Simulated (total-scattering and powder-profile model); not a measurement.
# How small crystallites broaden the lines of Zn₃CdS₄

Zn₃CdS₄ in the cubic space group P4̄3m, with a = 5.511 Å (computed by DFT). The lines were simulated for neutrons of 1.494 Å with everything equal but the crystallites: large ones, ones of 50 nm and 5 nm, and ones with a microstrain of 0.4 %. The left panel shows the shape that the simulation gives one line, without its neighbours; the right one shows the widths of all lines.

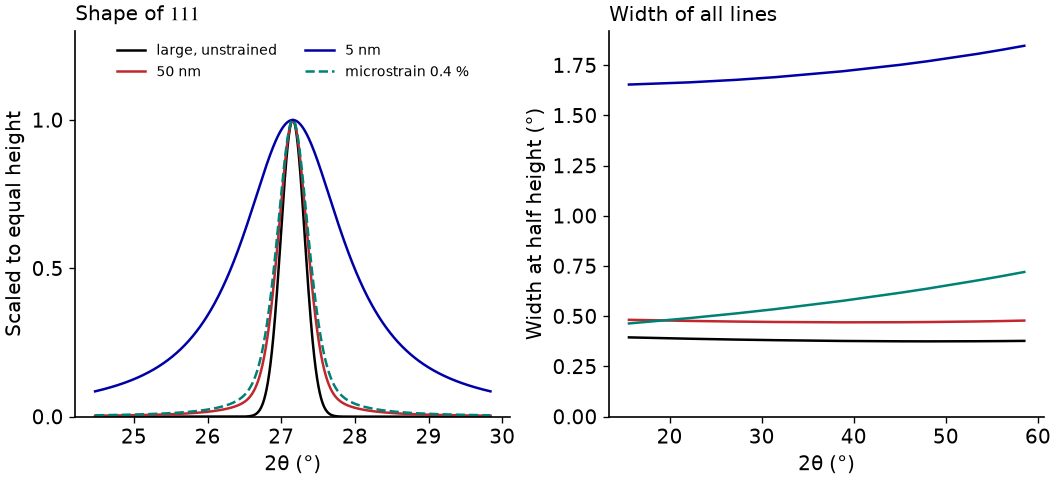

(111) at 27.2° is 0.384° wide for large, unstrained crystallites, which is the instrument's share, and 1.677° for crystallites of 5 nm. Scherrer's formula D = 0.9λ/(β cos θ), with the difference of 1.293° as β, gives 6.1 nm against the 5 nm put in; the two widths don't simply add, since the instrument's part is Gaussian and that of the size Lorentzian. Microstrain, a spread of the lattice constants, broadens lines by 4ε tan θ and so acts most at high angles (0.464° to 0.721° wide over this range at 0.4 %), while the size broadens them by 1/cos θ, nearly evenly at low angles. That difference tells the two apart. The run says nothing on whether this crystal structure is the stable one.
